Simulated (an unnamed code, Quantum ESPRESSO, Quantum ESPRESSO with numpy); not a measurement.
# BP: band edges in two programs, part 3 of 4

Wanted: the same band-edge quantities of BP from two programs at one cell.

Quantum ESPRESSO 7.5 and the unnamed code; DFT LDA, scalar-relativistic, plane waves, GBRV ultrasoft pseudopotentials (the session's first sound run).

So far, gap (eV): step 4 (effective masses, Quantum ESPRESSO) 1.18.

**6. Deformation potentials, Quantum ESPRESSO**

Levels of different cells share no zero. Differences between bands need none; single edges are taken against the potential at the nuclei.

This step gave:

```
bulk modulus                            : 156.6 GPa
conduction volume potential             : 3.45 eV, from the electrostatic potential at the nuclei
valence volume potential                : 2.231 eV, from the electrostatic potential at the nuclei
C11                                     : 333.6 GPa
C12                                     : 67.7 GPa
C44                                     : 183 GPa
shear deformation potential b           : -3.247 eV (Bir-Pikus, valence band at Γ)
shear deformation potential d           : -4.677 eV (Bir-Pikus, valence band at Γ)
Ξu of the Δ valleys                     : 12.85 eV, Herring-Vogt Xi_u of that conduction valley
effective acoustic potentials           : 8.78, 7.36 eV, electrons and holes, as the scattering model takes them: the volume part, with a shear part where a uniaxial potential or b and d were obtained; below cubic symmetry the r.m.s. over the strain directions that were run, each counted once
volume deformation potential of the gap : 1.218 eV, dE_gap/dlnV
pressure coefficient of the gap         : -7.8 meV/GPa
```

Central differences at +-0.01; hydro per unit volume strain; trig: xy = yz = xz; mean over a degenerate set; potential at the nuclei: smooth potential under a Gaussian of 0.2 Å, mean over atoms; neither reference gives absolute potentials. Deformation, by row:

| strain | band | point | kx (Å⁻¹) | ky (Å⁻¹) | kz (Å⁻¹) | dE/d(strain), from the electrostatic potential at the nuclei (eV) | the same from the deepest semicore band (eV) | lowest branch less the mean (eV) | highest branch less the mean (eV) |
| --- | --- | --- | --- | --- | --- | --- | --- | --- | --- |
| hydro | conduction | Γ-X 0.83 | 1.142 | 0 | 0 | 3.45 | - | - | - |
| hydro | valence | Γ | 0 | 0 | 0 | 2.231 | - | 0 | 0 |
| zz | conduction | Γ-X 0.83 | 1.142 | 0 | 0 | -0.834 | - | - | - |
| zz | conduction | Γ-X 0.83 | 0 | 0 | 1.142 | 12.02 | - | - | - |
| zz | valence | Γ | 0 | 0 | 0 | 2.231 | - | -6.494 | 3.247 |
| trig | conduction | Γ-X 0.83 | 1.142 | 0 | 0 | 0.214 | - | - | - |
| trig | valence | Γ | 0 | 0 | 0 | 0 | - | -16.2 | 8.1 |

One per cent more volume, by uniform scaling, moves the gap of 1.18 eV by +12 meV.

**7. Zone-centre phonons and dielectric response, Quantum ESPRESSO**

Polar scattering is set by the two dielectric constants and the longitudinal optical modes, which linear response at the zone centre gives.

This step: DFT LDA, scalar-relativistic, plane waves, GBRV ultrasoft pseudopotentials (Quantum ESPRESSO 7.5).

The input, ph.in:

```
phonons
 &inputph
    prefix='x',
    outdir='./tmp',
    fildyn='g.dyn',
    tr2_ph=1.0d-16,
    epsil=.true.,
 /
0.000000000 0.000000000 0.000000000
```

The input, scf.in:

```
 &control
    calculation='scf',
    prefix='x',
    outdir='./tmp',
    pseudo_dir='./pseudo',
    tprnfor=.true.,
    tstress=.true.,
 /
 &system
    ibrav=0,
    nat=2,
    ntyp=2,
    ecutwfc=40.0,
    ecutrho=240.0,
    occupations='fixed',
    nbnd=6,
 /
 &electrons
    conv_thr=1.0d-12,
    mixing_beta=0.7,
    electron_maxstep=100,
 /
ATOMIC_SPECIES
 B      10.8100  B.upf
 P      30.9738  P.upf
CELL_PARAMETERS angstrom
     0.000000000    2.269000000    2.269000000
     2.269000000    0.000000000    2.269000000
     2.269000000    2.269000000    0.000000000
ATOMIC_POSITIONS crystal
 B      0.000000000   0.000000000   0.000000000
 P      0.250000000   0.250000000   0.250000000
K_POINTS automatic
 10 10 10 0 0 0
```

Run with:

```console
$ OMP_NUM_THREADS=1 mpirun -n 4 ph.x -nk 4 -in ph.in > ph.out
```

Log:

```text
[banner, memory and clock lines left out]
Program PHONON v.7.5

     ./tmp/x.save/

     IMPORTANT: XC functional enforced from input :
     Exchange-correlation= PZ
                           (   1   1   0   0   0   0   0)
     Any further DFT definition will be discarded
     Please, verify this is what you really want

     G-vector sticks info

     Reading collected, re-writing distributed wavefunctions in ./tmp/

     Number and degeneracy of irreps per q-point
       N         xq(1)         xq(2)         xq(3)   N irreps
       1   0.000000000   0.000000000   0.000000000       2
        3   3

     Calculation of q =    0.0000000   0.0000000   0.0000000

     phonons

     bravais-lattice index     =            0
     lattice parameter (alat)  =       6.0638  a.u.
     unit-cell volume          =     157.6631 (a.u.)^3
     number of atoms/cell      =            2
     number of atomic types    =            2
     kinetic-energy cut-off    =      40.0000  Ry
     charge density cut-off    =     240.0000  Ry
     convergence threshold     =      1.0E-16
     beta                      =       0.7000
     number of iterations used =            4
     Exchange-correlation= PZ
                           (   1   1   0   0   0   0   0)

     celldm(1)=    6.06385  celldm(2)=    0.00000  celldm(3)=    0.00000
     celldm(4)=    0.00000  celldm(5)=    0.00000  celldm(6)=    0.00000

     crystal axes: (cart. coord. in units of alat)
               a(1) = (  0.0000  0.7071  0.7071 )
               a(2) = (  0.7071  0.0000  0.7071 )
               a(3) = (  0.7071  0.7071  0.0000 )

     reciprocal axes: (cart. coord. in units 2 pi/alat)
               b(1) = ( -0.7071  0.7071  0.7071 )
               b(2) = (  0.7071 -0.7071  0.7071 )
               b(3) = (  0.7071  0.7071 -0.7071 )

     Atoms inside the unit cell:

     Cartesian axes

     site n.  atom      mass           positions (alat units)
        1  B      10.8100   tau(    1) = (    0.00000    0.00000    0.00000  )
        2  P      30.9738   tau(    2) = (    0.35355    0.35355    0.35355  )

     Computing dynamical matrix for
                    q = (   0.0000000   0.0000000   0.0000000 )

     25 Sym.Ops. (with q -> -q+G )

     G cutoff =  223.5364  (   9841 G-vectors)     FFT grid: ( 30, 30, 30)
     G cutoff =  149.0243  (   5329 G-vectors)  smooth grid: ( 25, 25, 25)
     number of k points=    47
                       cart. coord. in units 2pi/alat
        k(    1) = (   0.0000000   0.0000000   0.0000000), wk =   0.0020000
        k(    2) = (   0.0707107   0.0707107  -0.0707107), wk =   0.0160000
        k(    3) = (   0.1414214   0.1414214  -0.1414214), wk =   0.0160000
        k(    4) = (   0.2121320   0.2121320  -0.2121320), wk =   0.0160000
        k(    5) = (   0.2828427   0.2828427  -0.2828427), wk =   0.0160000
        k(    6) = (  -0.3535534  -0.3535534   0.3535534), wk =   0.0080000
        k(    7) = (   0.1414214  -0.0000000   0.0000000), wk =   0.0120000
        k(    8) = (   0.2121320   0.0707107  -0.0707107), wk =   0.0480000
        k(    9) = (   0.2828427   0.1414214  -0.1414214), wk =   0.0480000
        k(   10) = (   0.3535534   0.2121320  -0.2121320), wk =   0.0480000
        k(   11) = (  -0.2828427  -0.4242641   0.4242641), wk =   0.0480000
        k(   12) = (  -0.2121320  -0.3535534   0.3535534), wk =   0.0480000
        k(   13) = (  -0.1414214  -0.2828427   0.2828427), wk =   0.0480000
        k(   14) = (  -0.0707107  -0.2121320   0.2121320), wk =   0.0480000
        k(   15) = (   0.0000000  -0.1414214   0.1414214), wk =   0.0240000
        k(   16) = (   0.2828427  -0.0000000   0.0000000), wk =   0.0120000
[...]
k(   40) = (   0.0000000  -0.2828427   0.4242641), wk =   0.0480000
        k(   41) = (  -0.1414214  -0.5656854   0.7071068), wk =   0.0480000
        k(   42) = (  -0.0707107  -0.4949747   0.6363961), wk =   0.0960000
        k(   43) = (  -0.0000000  -0.4242641   0.5656854), wk =   0.0480000
        k(   44) = (  -0.7071068   0.1414214   0.0000000), wk =   0.0240000
        k(   45) = (  -0.1414214  -0.4242641   0.7071068), wk =   0.0480000
        k(   46) = (  -0.0707107  -0.3535534   0.6363961), wk =   0.0480000
        k(   47) = (  -0.7071068   0.2828427   0.0000000), wk =   0.0240000

     PseudoPot. # 1 for B  read from file:
     ./pseudo/B.upf
     Pseudo is Ultrasoft + core correction, Zval =  3.0
     Using radial grid of  781 points,  4 beta functions with:
                l(1) =   0
                l(2) =   0
                l(3) =   1
                l(4) =   1
     Q(r) pseudized with  8 coefficients,  rinner =    1.100   1.100   1.100

     PseudoPot. # 2 for P  read from file:
     ./pseudo/P.upf
     Pseudo is Ultrasoft + core correction, Zval =  5.0
     Using radial grid of  903 points,  6 beta functions with:
                l(1) =   0
                l(2) =   0
                l(3) =   1
                l(4) =   1
                l(5) =   2
                l(6) =   2
     Q(r) pseudized with  8 coefficients,  rinner =    1.300   1.300   1.300
                                                       1.300   1.300

     Mode symmetry, T_d (-43m)  point group:

     Electric field:
     Dielectric constant
     Born effective charges as d Force / d E

     Atomic displacements:
     There are    2 irreducible representations

     Representation     1      3 modes -  To be done

     Representation     2      3 modes -  To be done

     Alpha used in Ewald sum =   2.5000

     Electric Fields Calculation

      thresh= 1.000E-02 alpha_mix =  0.700 |ddv_scf|^2 =  2.031E-07

      thresh= 4.506E-05 alpha_mix =  0.700 |ddv_scf|^2 =  3.479E-09

      thresh= 5.898E-06 alpha_mix =  0.700 |ddv_scf|^2 =  8.939E-11

      thresh= 9.454E-07 alpha_mix =  0.700 |ddv_scf|^2 =  2.855E-13

      thresh= 5.343E-08 alpha_mix =  0.700 |ddv_scf|^2 =  1.576E-14

      thresh= 1.255E-08 alpha_mix =  0.700 |ddv_scf|^2 =  4.968E-17

     End of electric fields calculation

          Dielectric constant in cartesian axis

          (       9.292300291       0.000000000       0.000000000 )
          (       0.000000000       9.292300291       0.000000000 )
          (       0.000000000       0.000000000       9.292300291 )

          Effective charges (d Force / dE) in cartesian axis without acoustic sum rule applied (asr)

           atom    1  B     Mean Z*:       -0.53813
      Ex  (       -0.53813       -0.00000       -0.00000 )
      Ey  (       -0.00000       -0.53813       -0.00000 )
      Ez  (       -0.00000       -0.00000       -0.53813 )
           atom    2  P     Mean Z*:        0.52280
      Ex  (        0.52280        0.00000        0.00000 )
      Ey  (       -0.00000        0.52280       -0.00000 )
      Ez  (        0.00000       -0.00000        0.52280 )

          Effective charges Sum: Mean:       -0.01534
             -0.01534       -0.00000       -0.00000
             -0.00000       -0.01534       -0.00000
             -0.00000       -0.00000       -0.01534

          Effective charges (d Force / dE) in cartesian axis with asr applied:
           atom    1  B     Mean Z*:       -0.53046
      E*x (       -0.53046       -0.00000       -0.00000 )
      E*y (       -0.00000       -0.53046       -0.00000 )
      E*z (       -0.00000       -0.00000       -0.53046 )
           atom    2  P     Mean Z*:        0.53046
      E*x (        0.53046        0.00000        0.00000 )
      E*y (        0.00000        0.53046        0.00000 )
      E*z (        0.00000        0.00000        0.53046 )

     Representation #   1 modes #   1   2   3

     Self-consistent Calculation

      thresh= 1.000E-02 alpha_mix =  0.700 |ddv_scf|^2 =  6.905E-08

      thresh= 2.628E-05 alpha_mix =  0.700 |ddv_scf|^2 =  2.531E-09

      thresh= 5.031E-06 alpha_mix =  0.700 |ddv_scf|^2 =  1.595E-10

      thresh= 1.263E-06 alpha_mix =  0.700 |ddv_scf|^2 =  2.586E-13

      thresh= 5.085E-08 alpha_mix =  0.700 |ddv_scf|^2 =  1.058E-14

      thresh= 1.029E-08 alpha_mix =  0.700 |ddv_scf|^2 =  3.147E-17

     End of self-consistent calculation

     Convergence has been achieved

     Representation #   2 modes #   4   5   6

     Self-consistent Calculation

      thresh= 1.000E-02 alpha_mix =  0.700 |ddv_scf|^2 =  7.212E-08

      thresh= 2.685E-05 alpha_mix =  0.700 |ddv_scf|^2 =  1.204E-09

      thresh= 3.470E-06 alpha_mix =  0.700 |ddv_scf|^2 =  9.242E-11

      thresh= 9.614E-07 alpha_mix =  0.700 |ddv_scf|^2 =  1.418E-13

      thresh= 3.765E-08 alpha_mix =  0.700 |ddv_scf|^2 =  4.222E-15

      thresh= 6.498E-09 alpha_mix =  0.700 |ddv_scf|^2 =  1.863E-17

     End of self-consistent calculation

     Convergence has been achieved

     Number of q in the star =    1
     List of q in the star:
          1   0.000000000   0.000000000   0.000000000

          Dielectric constant in cartesian axis

          (       9.292300291       0.000000000       0.000000000 )
          (       0.000000000       9.292300291       0.000000000 )
          (       0.000000000       0.000000000       9.292300291 )

          Effective charges (d Force / dE) in cartesian axis without acoustic sum rule applied (asr)

           atom    1  B     Mean Z*:       -0.53813
      Ex  (       -0.53813       -0.00000       -0.00000 )
      Ey  (       -0.00000       -0.53813       -0.00000 )
      Ez  (       -0.00000       -0.00000       -0.53813 )
           atom    2  P     Mean Z*:        0.52280
      Ex  (        0.52280        0.00000        0.00000 )
      Ey  (       -0.00000        0.52280       -0.00000 )
      Ez  (        0.00000       -0.00000        0.52280 )

          Effective charges Sum: Mean:       -0.01534
             -0.01534       -0.00000       -0.00000
             -0.00000       -0.01534       -0.00000
             -0.00000       -0.00000       -0.01534

          Effective charges (d Force / dE) in cartesian axis with asr applied:
           atom    1  B     Mean Z*:       -0.53046
      E*x (       -0.53046       -0.00000       -0.00000 )
      E*y (       -0.00000       -0.53046       -0.00000 )
      E*z (       -0.00000       -0.00000       -0.53046 )
           atom    2  P     Mean Z*:        0.53046
      E*x (        0.53046        0.00000        0.00000 )
      E*y (        0.00000        0.53046        0.00000 )
      E*z (        0.00000        0.00000        0.53046 )

     Diagonalizing the dynamical matrix

     q = (    0.000000000   0.000000000   0.000000000 )

 **************************************************************************
     freq (    1) =      -0.270866 [THz] =      -9.035102 [cm-1]
     freq (    2) =      -0.270866 [THz] =      -9.035102 [cm-1]
     freq (    3) =      -0.270866 [THz] =      -9.035102 [cm-1]
     freq (    4) =      23.866172 [THz] =     796.089817 [cm-1]
     freq (    5) =      23.866172 [THz] =     796.089817 [cm-1]
     freq (    6) =      23.866172 [THz] =     796.089817 [cm-1]
 **************************************************************************

     Mode symmetry, T_d (-43m)  point group:

     freq (   1-   3) =         -9.0  [cm-1]   --> T_2  G_15 P_4   I+R
     freq (   4-   6) =        796.1  [cm-1]   --> T_2  G_15 P_4   I+R
```

Numbers from this step:

```
Γ frequencies : -9.04, -9.04, -9.04, 796.1, 796.1, 796.1 cm⁻¹ (negative: imaginary), no sum rule, no LO-TO term
Γ symmetry    : T_2 G_15 P_4 I+R, T_2 G_15 P_4 I+R, T_2 G_15 P_4 I+R, T_2 G_15 P_4 I+R, T_2 G_15 P_4 I+R, T_2 G_15 P_4 I+R
```

ε∞:

```
9.29 0.00 0.00
0.00 9.29 0.00
0.00 0.00 9.29
```

Born charge (rows field, columns displacement), before the sum rule (e), principal values of the symmetric part by kind of site:

| atom | atoms with these values | low | middle | high | mean |
| --- | --- | --- | --- | --- | --- |
| B1 | 1 | -0.5381 | -0.5381 | -0.5381 | -0.5381 |
| P2 | 1 | 0.5228 | 0.5228 | 0.5228 | 0.5228 |

In full for B1:

```
-0.5381  0.0000  0.0000
 0.0000 -0.5381  0.0000
 0.0000  0.0000 -0.5381
```

Normalised displacements of the dynamical-matrix file; no sum rule. The modes at Γ (shares of kinetic energy by element, %) (negative means imaginary):

| mode | frequency (cm⁻¹) | symmetry | B % | P % |
| --- | --- | --- | --- | --- |
| 1 | -9.0 | T_2 G_15 P_4 I+R | 26 | 74 |
| 2 | -9.0 | T_2 G_15 P_4 I+R | 26 | 74 |
| 3 | -9.0 | T_2 G_15 P_4 I+R | 26 | 74 |
| 4 | 796.1 | T_2 G_15 P_4 I+R | 74 | 26 |
| 5 | 796.1 | T_2 G_15 P_4 I+R | 74 | 26 |
| 6 | 796.1 | T_2 G_15 P_4 I+R | 74 | 26 |

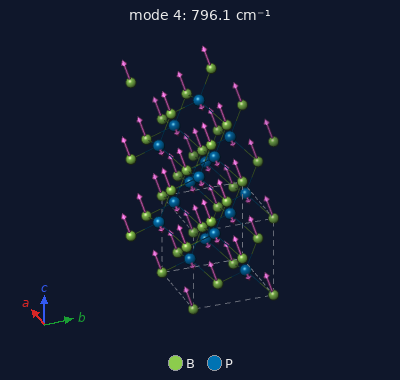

Displacement patterns of mode 4 at Γ; arrows are exaggerated. Bonds to atoms that aren't drawn are left out. 2×1×2 conventional cells are drawn. Some periodic images of atoms are drawn too.

**8. Modes, infrared intensities and the static constant, Quantum ESPRESSO**

The dynamical matrix is diagonalised with the sum rule, and the modes' dipoles give the ionic part of the static constant.

The input, dynmat.in:

```
 &input
    fildyn='g.dyn',
    asr='simple',
    fileig='dynmat.eig',
    lperm=.true.,
 /
```

Run with:

```console
$ dynmat.x -in dynmat.in > dynmat.out
```

Log:

```text
[banner, memory and clock lines left out]
Program DYNMAT v.7.5

     Reading Dynamical Matrix from file g.dyn
     ...Force constants read
     ...epsilon and Z* read
     A direction for q was not specified:TO-LO splitting will be absent

     Polarizability (A^3 units)
     multiply by 0.265668 for Clausius-Mossotti correction
        15.416957    0.000000    0.000000
         0.000000   15.416957    0.000000
         0.000000    0.000000   15.416957

     IR activities are in (D/A)^2/amu units

# mode   [cm-1]    [THz]      IR
    1     -0.00   -0.0000    0.0000
    2     -0.00   -0.0000    0.0000
    3      0.00    0.0000    0.0000
    4    796.20   23.8694    0.8102
    5    796.20   23.8694    0.8102
    6    796.20   23.8694    0.8102

Electronic dielectric permittivity tensor (relative, adimensional)
         9.292300    0.000000    0.000000
         0.000000    9.292300    0.000000
         0.000000    0.000000    9.292300

 ... with zone-center polar mode contributions
         9.408967   -0.000000   -0.000000
        -0.000000    9.408967    0.000000
        -0.000000    0.000000    9.408967
```

This step gave:

* frequencies: 0, 0, 0, 796.2, 796.2, 796.2 cm⁻¹

Unit eigenvectors of the mass-weighted matrix after the sum rule; no LO-TO term. The modes at Γ (shares of kinetic energy by element, %):

| mode | frequency (cm⁻¹) | symmetry | B % | P % |
| --- | --- | --- | --- | --- |
| 1 | 0.0 | T_2 G_15 P_4 I+R | 26 | 74 |
| 2 | 0.0 | T_2 G_15 P_4 I+R | 26 | 74 |
| 3 | 0.0 | T_2 G_15 P_4 I+R | 26 | 74 |
| 4 | 796.2 | T_2 G_15 P_4 I+R | 74 | 26 |
| 5 | 796.2 | T_2 G_15 P_4 I+R | 74 | 26 |
| 6 | 796.2 | T_2 G_15 P_4 I+R | 74 | 26 |

Each mode apart, no LO-TO term. Infrared lines, with heights relative to the strongest:

| position (cm⁻¹) | lines merged | label | IR intensity, relative |
| --- | --- | --- | --- |
| 796 | 3 | T_2 G_15 P_4 I+R | 100 |

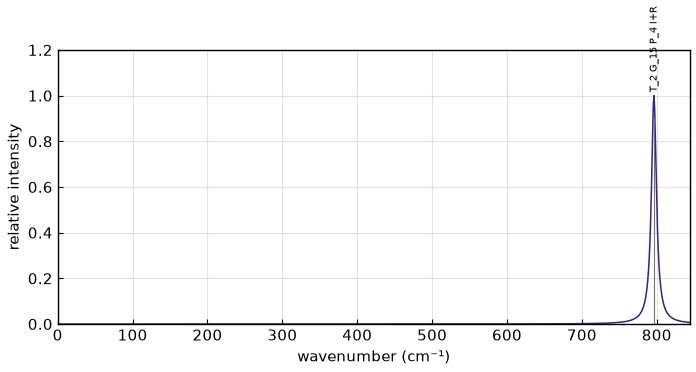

The infrared spectrum, broadened with Lorentzians of width 8 cm⁻¹; bars mark the lines.

ε₀ (ions relaxed, fixed cell):

```
9.41 0.00 0.00
0.00 9.41 0.00
0.00 0.00 9.41
```

(Continued in part 4 of 4.)

[Launcher and loader lines and one remark on files are left out of these logs.]

[Logs are printed without paths, hosts, clocks, repeated set-up lines and the standing remarks that a program may print on its own settings, such as how far it seeks lower states.]

[Hosts, paths, dates, database ids (printed as entryN), source tags and the programs' standing remarks are cut or masked in the printed files.]
